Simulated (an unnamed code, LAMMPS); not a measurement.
# Local environments in ionic liquid ethylpyridinium methanesulfonate with water at 300 K (87 atoms)

Density of this cell: 1.19 g/cm³. The cell holds 87 atoms: 24 C, 3 N, 45 H, 3 S and 12 O. Cell: a = 9.748 Å, b = 9.748 Å, c = 9.748 Å, α = 90.0°, β = 90.0°, γ = 90.0°. 3 ethylpyridinium, 3 methanesulfonate, 3 H2O placed at random, at 1.19 g/cm³; overlaps pushed apart, then 10 ps at 700 K with MMFF94 bonds, angles, torsions, charges and radii (Halgren, J. Comput. Chem. 17, 490 (1996)) in harmonic and 12-6 forms; SPC/E water (Berendsen, Grigera and Straatsma, J. Phys. Chem. 91, 6269 (1987)); charges of ions scaled by 0.8. Snapshot after 30 ps at 300 K and fixed volume.

Computed with the unnamed code: Kohn-Sham DFT, PBE+D4, PAW (set soft_2), plane waves; cutoff 420 eV, Γ point, fixed occupations. Geometry: the geometry as built.

The whole cell was solved; only parts of it are printed.

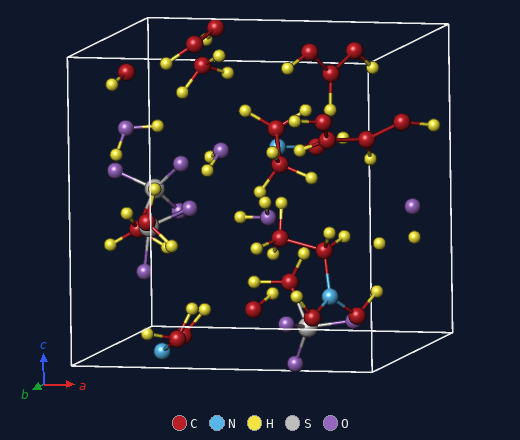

The whole cell (carbon red, nitrogen blue, hydrogen yellow, sulfur light grey, oxygen purple). Bonds to atoms that aren't drawn are left out.

The surroundings of O74, which bears the longest force, nearest first, numbered as they follow in the input and with coordinates relative to it.

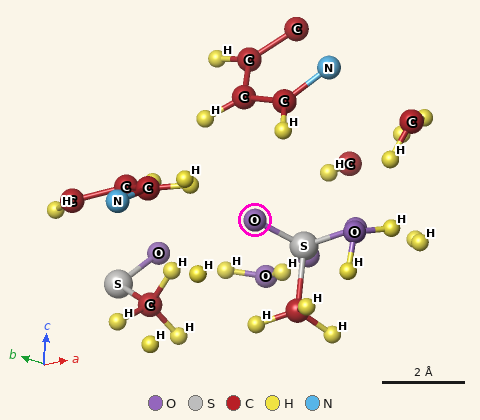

The atoms of the table, within 4.9 Å (arrows a, b, c point along x, y, z); some may hide others; the central atom is ringed.

| atom | x | y | z | distance (Å) | bonds | Löwdin charge (e) | Fx | Fy | Fz (eV/Å) |
| --- | --- | --- | --- | --- | --- | --- | --- | --- | --- |
| O74 | 0.00 | 0.00 | 0.00 | 0.00 | 1 | -0.82 | -1.60 | 1.67 | 2.25 |
| S72 | 1.09 | -0.67 | -0.63 | 1.43 | 4 | 2.41 | -0.40 | -2.73 | -1.60 |
| O75 | 2.11 | 0.17 | -1.21 | 2.43 | 1 | -0.81 | 2.22 | 1.89 | -0.15 |
| C71 | 0.34 | -1.36 | -2.02 | 2.45 | 4 | -0.69 | -0.30 | -2.69 | -0.47 |
| O73 | 1.63 | -1.86 | 0.01 | 2.47 | 1 | -0.82 | 0.69 | -0.02 | 1.49 |
| H78 | -0.38 | -0.68 | -2.43 | 2.56 | 1 | 0.22 | -0.18 | 0.62 | -1.01 |
| H69 | -0.85 | 1.89 | -1.61 | 2.62 | 1 | 0.21 | 0.11 | 0.41 | -0.80 |
| H14 | -2.35 | -0.01 | 1.19 | 2.63 | 1 | 0.24 | 0.76 | -1.28 | 0.54 |
| H15 | -1.44 | 2.19 | 0.64 | 2.70 | 1 | 0.22 | -0.38 | -0.08 | 0.17 |
| H35 | -0.54 | 1.43 | 2.30 | 2.77 | 1 | 0.22 | 0.12 | -0.57 | -0.18 |
| H76 | -0.25 | -2.24 | -1.64 | 2.79 | 1 | 0.22 | 0.32 | 0.53 | -0.28 |
| H36 | -0.37 | -1.10 | 2.57 | 2.82 | 1 | 0.24 | -0.34 | -0.36 | -0.26 |
| C25 | 0.24 | 0.94 | 2.87 | 3.03 | 3 | -0.07 | -0.29 | 0.96 | 0.31 |
| C26 | 0.29 | -0.42 | 3.07 | 3.11 | 3 | 0.05 | 0.27 | -1.13 | 0.70 |
| C4 | -3.01 | 0.78 | 1.00 | 3.26 | 3 | 0.03 | -1.63 | -0.54 | -0.13 |
| C5 | -2.52 | 2.01 | 0.69 | 3.30 | 3 | -0.09 | 0.52 | 0.00 | -0.42 |
| H77 | 1.17 | -1.79 | -2.63 | 3.39 | 1 | 0.18 | -0.83 | 0.52 | -0.14 |
| H80 | 2.63 | 1.55 | -2.00 | 3.65 | 1 | 0.38 | -0.17 | 0.92 | -0.08 |
| C63 | -0.97 | 2.43 | -2.58 | 3.68 | 4 | -0.65 | 0.61 | -1.48 | -0.66 |
| H18 | 3.50 | 1.06 | 0.51 | 3.69 | 1 | 0.25 | -1.24 | -0.26 | -0.14 |
| H70 | -0.27 | 2.06 | -3.38 | 3.97 | 1 | 0.20 | -0.81 | -0.71 | 0.44 |
| H27 | 1.36 | -3.15 | 2.10 | 4.02 | 1 | 0.21 | 0.44 | 0.38 | -0.19 |
| C24 | 1.16 | 1.76 | 3.51 | 4.09 | 3 | -0.05 | 0.03 | 0.96 | -0.98 |
| H87 | 2.11 | -3.63 | 0.01 | 4.20 | 1 | 0.38 | -0.28 | -0.91 | -0.28 |
| N21 | 1.18 | -0.99 | 3.94 | 4.23 | 3 | 0.09 | 0.34 | 0.44 | -0.30 |
| H68 | -2.04 | 2.44 | -2.88 | 4.29 | 1 | 0.20 | 0.71 | -0.16 | -0.12 |
| O82 | -0.78 | -4.23 | 0.78 | 4.37 | 2 | -0.76 | 0.23 | -0.20 | 0.42 |
| H81 | 2.25 | 3.11 | -2.27 | 4.46 | 1 | 0.38 | 0.34 | -0.99 | 0.12 |
| N3 | -4.35 | 0.46 | 0.92 | 4.47 | 3 | 0.11 | 2.05 | -0.42 | 0.83 |
| H11 | -3.95 | -2.10 | -0.38 | 4.49 | 1 | 0.19 | 0.93 | 0.10 | 0.13 |
| O79 | 2.97 | 2.42 | -2.36 | 4.50 | 2 | -0.77 | 0.04 | 0.16 | -0.31 |
| H34 | 1.15 | 2.86 | 3.28 | 4.50 | 1 | 0.22 | 0.05 | -0.92 | 0.51 |
| H12 | 4.01 | -0.84 | 1.87 | 4.51 | 1 | 0.21 | 0.95 | -0.20 | -0.18 |
| C6 | -3.43 | 2.93 | 0.24 | 4.52 | 3 | -0.05 | -0.80 | 0.85 | -1.19 |
| H13 | -3.92 | -1.37 | 1.85 | 4.55 | 1 | 0.21 | -0.49 | 0.43 | 0.83 |
| H9 | 4.35 | -1.24 | -0.74 | 4.59 | 1 | 0.20 | -0.45 | -0.44 | 0.27 |
| H60 | -3.79 | -0.48 | -2.56 | 4.60 | 1 | 0.21 | -0.17 | -0.23 | 0.21 |
| O65 | 0.87 | 4.10 | -1.90 | 4.60 | 1 | -0.76 | 0.94 | 0.18 | 0.20 |
| H83 | 0.17 | -4.54 | 0.83 | 4.62 | 1 | 0.38 | -1.04 | 0.33 | -0.58 |
| H84 | -1.17 | -4.49 | -0.10 | 4.65 | 1 | 0.38 | 0.95 | -0.01 | 0.44 |
| C8 | 4.51 | 1.36 | 0.55 | 4.74 | 3 | 0.03 | 0.95 | 0.75 | -0.12 |
| C19 | 2.03 | -3.12 | 2.97 | 4.76 | 4 | -0.45 | -0.50 | 0.98 | 0.18 |
| S64 | -0.45 | 4.08 | -2.51 | 4.81 | 4 | 2.37 | -1.21 | -0.64 | 0.17 |
| H29 | 2.99 | -2.59 | 2.82 | 4.86 | 1 | 0.19 | -0.44 | 0.01 | -0.21 |
| H16 | -3.06 | 3.84 | -0.25 | 4.92 | 1 | 0.22 | -0.07 | 0.08 | 0.47 |
| C23 | 2.11 | 1.16 | 4.30 | 4.93 | 3 | -0.10 | 1.21 | 0.70 | 1.27 |

The column of bonds counts only the pairs H-C within 1.34 Å, H-O within 1.21 Å, C-C within 1.85 Å, C-N within 1.79 Å, C-S within 2.17 Å, O-S within 1.88 Å; other neighbours, such as metal atoms beside each other in a compound, aren't counted, and periodic images can show an atom twice.

The surroundings of N21, one of the 3 N atoms, nearest first, numbered as they follow in the input and with coordinates relative to it.

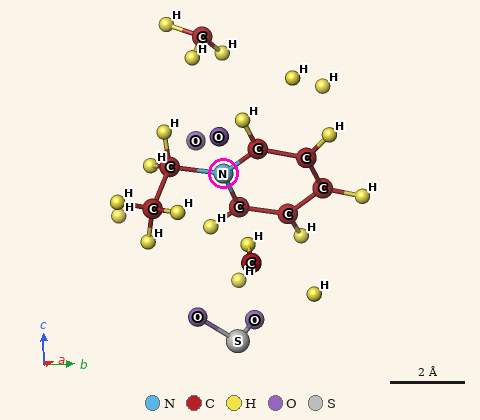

The atoms of the table, within 4.6 Å (arrows a, b, c point along x, y, z); some may hide others; the central atom is ringed.

| atom | x | y | z | distance (Å) | bonds | Löwdin charge (e) | Fx | Fy | Fz (eV/Å) |
| --- | --- | --- | --- | --- | --- | --- | --- | --- | --- |
| N21 | 0.00 | 0.00 | 0.00 | 0.00 | 3 | 0.09 | 0.34 | 0.44 | -0.30 |
| C22 | 0.91 | 0.81 | 0.62 | 1.37 | 3 | 0.03 | -1.25 | -1.43 | -0.20 |
| C26 | -0.88 | 0.57 | -0.88 | 1.37 | 3 | 0.05 | 0.27 | -1.13 | 0.70 |
| C20 | 0.09 | -1.50 | 0.20 | 1.52 | 4 | -0.16 | -1.48 | 0.42 | -1.60 |
| H32 | 1.48 | 0.30 | 1.39 | 2.05 | 1 | 0.24 | 0.63 | 0.02 | 0.01 |
| H36 | -1.54 | -0.11 | -1.37 | 2.07 | 1 | 0.24 | -0.34 | -0.36 | -0.26 |
| H30 | -0.97 | -1.84 | 0.29 | 2.10 | 1 | 0.22 | 0.57 | 0.04 | -0.24 |
| H31 | 0.53 | -1.71 | 1.13 | 2.12 | 1 | 0.22 | 0.83 | 0.10 | 1.36 |
| C23 | 0.93 | 2.14 | 0.36 | 2.37 | 3 | -0.10 | 1.21 | 0.70 | 1.27 |
| C25 | -0.93 | 1.92 | -1.08 | 2.39 | 3 | -0.07 | -0.29 | 0.96 | 0.31 |
| C19 | 0.85 | -2.13 | -0.98 | 2.50 | 4 | -0.45 | -0.50 | 0.98 | 0.18 |
| H29 | 1.81 | -1.60 | -1.13 | 2.67 | 1 | 0.19 | -0.44 | 0.01 | -0.21 |
| C24 | -0.02 | 2.74 | -0.43 | 2.78 | 3 | -0.05 | 0.03 | 0.96 | -0.98 |
| H27 | 0.19 | -2.16 | -1.85 | 2.85 | 1 | 0.21 | 0.44 | 0.38 | -0.19 |
| H77 | -0.01 | -0.80 | 3.18 | 3.27 | 1 | 0.18 | -0.83 | 0.52 | -0.14 |
| H33 | 1.70 | 2.66 | 0.95 | 3.30 | 1 | 0.23 | -0.24 | 0.38 | -0.22 |
| H35 | -1.72 | 2.42 | -1.64 | 3.39 | 1 | 0.22 | 0.12 | -0.57 | -0.18 |
| H28 | 1.13 | -3.15 | -0.80 | 3.44 | 1 | 0.21 | 0.05 | -1.05 | 0.58 |
| H12 | 2.84 | 0.15 | -2.08 | 3.52 | 1 | 0.21 | 0.95 | -0.20 | -0.18 |
| H78 | -1.55 | 0.30 | 3.37 | 3.72 | 1 | 0.22 | -0.18 | 0.62 | -1.01 |
| O59 | -3.57 | -0.12 | 1.08 | 3.73 | 1 | -0.83 | 1.69 | -0.77 | -0.28 |
| C71 | -0.84 | -0.37 | 3.79 | 3.90 | 4 | -0.69 | -0.30 | -2.69 | -0.47 |
| H34 | -0.03 | 3.84 | -0.66 | 3.90 | 1 | 0.22 | 0.05 | -0.92 | 0.51 |
| O58 | 3.83 | -0.76 | 0.83 | 4.00 | 1 | -0.84 | -0.16 | 0.31 | -0.35 |
| O73 | 0.46 | -0.87 | -3.93 | 4.05 | 1 | -0.82 | 0.69 | -0.02 | 1.49 |
| H70 | -1.45 | 3.05 | 2.43 | 4.16 | 1 | 0.20 | -0.81 | -0.71 | 0.44 |
| O74 | -1.18 | 0.99 | -3.94 | 4.23 | 1 | -0.82 | -1.60 | 1.67 | 2.25 |
| H53 | -3.43 | -2.33 | -0.96 | 4.25 | 1 | 0.24 | 0.19 | -0.11 | 0.04 |
| H61 | 3.38 | 1.38 | 2.43 | 4.39 | 1 | 0.19 | 0.72 | -0.07 | 0.35 |
| H76 | -1.42 | -1.25 | 4.16 | 4.57 | 1 | 0.22 | 0.32 | 0.53 | -0.28 |
| H14 | -3.52 | 0.98 | -2.76 | 4.58 | 1 | 0.24 | 0.76 | -1.28 | 0.54 |
| S72 | -0.09 | 0.32 | -4.58 | 4.59 | 4 | 2.41 | -0.40 | -2.73 | -1.60 |
| H18 | 2.32 | 2.04 | -3.43 | 4.62 | 1 | 0.25 | -1.24 | -0.26 | -0.14 |
| C2 | 3.81 | 0.06 | -2.63 | 4.63 | 4 | -0.13 | 0.18 | -0.03 | -0.88 |

The column of bonds counts only the pairs H-C within 1.34 Å, H-O within 1.21 Å, C-C within 1.85 Å, C-N within 1.79 Å, C-S within 2.17 Å, O-S within 1.88 Å; other neighbours, such as metal atoms beside each other in a compound, aren't counted, and periodic images can show an atom twice.

A closer look about H51, picked at random: 26 atoms, nearest first, numbered in the order of the input, with positions taken from that point.

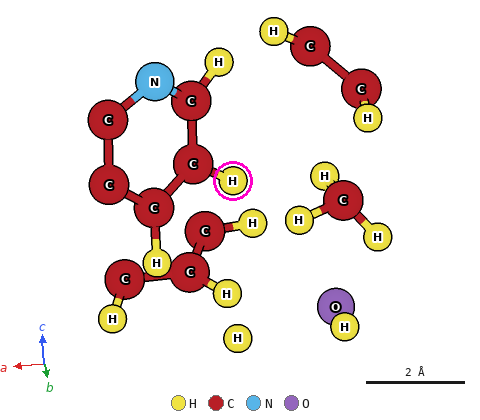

The atoms of the table, within 3.9 Å (arrows a, b, c point along x, y, z); some may hide others; the central atom is ringed.

| atom | x | y | z | distance (Å) | bonds | Löwdin charge (e) | Fx | Fy | Fz (eV/Å) |
| --- | --- | --- | --- | --- | --- | --- | --- | --- | --- |
| H51 | 0.00 | 0.00 | 0.00 | 0.00 | 1 | 0.23 | 0.15 | -0.55 | -0.24 |
| C41 | 0.83 | 0.39 | 0.58 | 1.08 | 3 | -0.12 | -0.42 | 0.78 | -0.97 |
| C40 | 0.78 | 0.30 | 1.93 | 2.11 | 3 | 0.02 | -0.27 | 0.44 | 0.43 |
| C42 | 1.75 | 1.27 | 0.04 | 2.16 | 3 | -0.03 | 0.29 | 0.27 | -1.80 |
| H28 | -1.75 | 1.71 | 0.58 | 2.52 | 1 | 0.21 | 0.05 | -1.05 | 0.58 |
| H50 | 0.12 | -0.27 | 2.51 | 2.53 | 1 | 0.23 | -1.45 | -1.13 | 0.57 |
| H52 | 1.76 | 1.48 | -1.09 | 2.55 | 1 | 0.19 | -0.01 | -0.32 | 1.66 |
| H17 | 0.21 | -0.56 | -2.66 | 2.73 | 1 | 0.25 | -1.28 | 1.12 | -0.78 |
| C7 | 0.91 | -1.29 | -2.41 | 2.88 | 3 | -0.12 | 1.01 | -0.57 | 0.92 |
| H34 | -2.91 | -1.05 | 0.72 | 3.18 | 1 | 0.22 | 0.05 | -0.92 | 0.51 |
| C8 | 0.45 | -2.54 | -2.02 | 3.27 | 3 | 0.03 | 0.95 | 0.75 | -0.12 |
| N39 | 1.56 | 1.05 | 2.71 | 3.30 | 3 | 0.11 | 1.82 | -0.51 | 1.04 |
| O85 | -1.86 | 1.22 | -2.47 | 3.33 | 2 | -0.75 | 0.03 | 0.33 | 0.47 |
| C6 | 2.27 | -0.97 | -2.32 | 3.38 | 3 | -0.05 | -0.80 | 0.85 | -1.19 |
| C43 | 2.68 | 1.88 | 0.86 | 3.39 | 3 | -0.08 | 0.50 | 0.38 | -1.15 |
| C19 | -2.03 | 2.72 | 0.40 | 3.42 | 4 | -0.45 | -0.50 | 0.98 | 0.18 |
| H29 | -1.07 | 3.25 | 0.25 | 3.43 | 1 | 0.19 | -0.44 | 0.01 | -0.21 |
| H33 | -1.18 | -2.23 | 2.33 | 3.43 | 1 | 0.23 | -0.24 | 0.38 | -0.22 |
| H18 | -0.56 | -2.85 | -2.05 | 3.55 | 1 | 0.25 | -1.24 | -0.26 | -0.14 |
| C24 | -2.90 | -2.15 | 0.95 | 3.73 | 3 | -0.05 | 0.03 | 0.96 | -0.98 |
| C23 | -1.95 | -2.75 | 1.74 | 3.79 | 3 | -0.10 | 1.21 | 0.70 | 1.27 |
| C44 | 2.62 | 1.72 | 2.21 | 3.83 | 3 | 0.09 | 1.04 | 0.90 | 2.44 |
| H27 | -2.69 | 2.70 | -0.47 | 3.84 | 1 | 0.21 | 0.44 | 0.38 | -0.19 |
| H16 | 2.63 | -0.06 | -2.81 | 3.85 | 1 | 0.22 | -0.07 | 0.08 | 0.47 |
| H10 | 0.33 | 3.17 | -2.24 | 3.89 | 1 | 0.22 | -1.55 | -1.90 | 0.42 |
| H87 | -1.95 | 2.21 | -2.55 | 3.90 | 1 | 0.38 | -0.28 | -0.91 | -0.28 |

The column of bonds counts only the pairs H-C within 1.34 Å, H-O within 1.21 Å, C-C within 1.85 Å, C-N within 1.79 Å, C-S within 2.17 Å, O-S within 1.88 Å; other neighbours, such as metal atoms beside each other in a compound, aren't counted, and periodic images can show an atom twice.

Neighbours are counted within 1.34 Å (H-C), 1.21 Å (H-O), 1.85 Å (C-C), 1.79 Å (C-N), 2.17 Å (C-S), 1.88 Å (O-S).

Length of the force by element and coordination:

| element | coordination | atoms | mean length of the force (eV/Å) | spread | least | most |
| --- | --- | --- | --- | --- | --- | --- |
| C | all | 24 | 1.56 | 0.596 | 0.648 | 2.80 |
| C | 3 | 15 | 1.48 | 0.515 | 0.669 | 2.80 |
| C | 4 | 9 | 1.68 | 0.693 | 0.648 | 2.75 |
| H | all | 45 | 1.01 | 0.507 | 0.221 | 2.52 |
| N | all | 3 | 1.68 | 0.740 | 0.636 | 2.25 |
| O | all | 12 | 1.33 | 0.957 | 0.350 | 3.23 |
| O | 1 | 9 | 1.61 | 0.948 | 0.477 | 3.23 |
| O | 2 | 3 | 0.481 | 0.0951 | 0.350 | 0.575 |
| S | all | 3 | 1.83 | 0.981 | 0.912 | 3.19 |

Löwdin charges by element and coordination (they lack the spilled electrons, 0.048 e an atom on average):

| element | coordination | atoms | mean charge (e) | spread | least | most |
| --- | --- | --- | --- | --- | --- | --- |
| C | all | 24 | -0.179 | 0.236 | -0.689 | 0.088 |
| C | 3 | 15 | -0.0317 | 0.0647 | -0.121 | 0.088 |
| C | 4 | 9 | -0.425 | 0.210 | -0.689 | -0.134 |
| H | all | 45 | 0.236 | 0.058 | 0.181 | 0.381 |
| N | all | 3 | 0.104 | 0.0084 | 0.0925 | 0.112 |
| O | all | 12 | -0.801 | 0.0303 | -0.837 | -0.751 |
| O | 1 | 9 | -0.814 | 0.0231 | -0.837 | -0.759 |
| O | 2 | 3 | -0.762 | 0.0082 | -0.771 | -0.751 |
| S | all | 3 | 2.37 | 0.0321 | 2.33 | 2.41 |

The force components of 0.83 eV/Å r.m.s. hold both thermal displacement and the mismatch between the potential that made the cell and DFT, above all in bond lengths inside molecules. The network of contacts between molecules at the start is that of the classical potential that made the cell, and needn't be the one that DFT or experiment would give. The density was typed from a rule of thumb and may lie off the real one at this temperature. Only the Γ point is sampled, in a cell whose shortest periodic width is 10 Å. The Löwdin charges lack the electrons that the projection spills, 0.048 e an atom on average.

Run time: 4.9 s on 4 threads of Intel Xeon 6975P-C (Granite Rapids), shared host (unnamed code, SCF and DOS, PBE+D4, H15C8SNO4, 87 atoms, k-mesh 1×1×1, cutoff 420 eV).

[Hosts, paths, dates, database ids (printed as entryN), source tags and the programs' standing remarks are cut or masked in the printed files.]

[The MMFF94 radii named for the starting cell were scaled by 0.96; in molecules described by MMFF94, hydrogen bound to N, O or S took a small fixed 12-6 site in their place.]
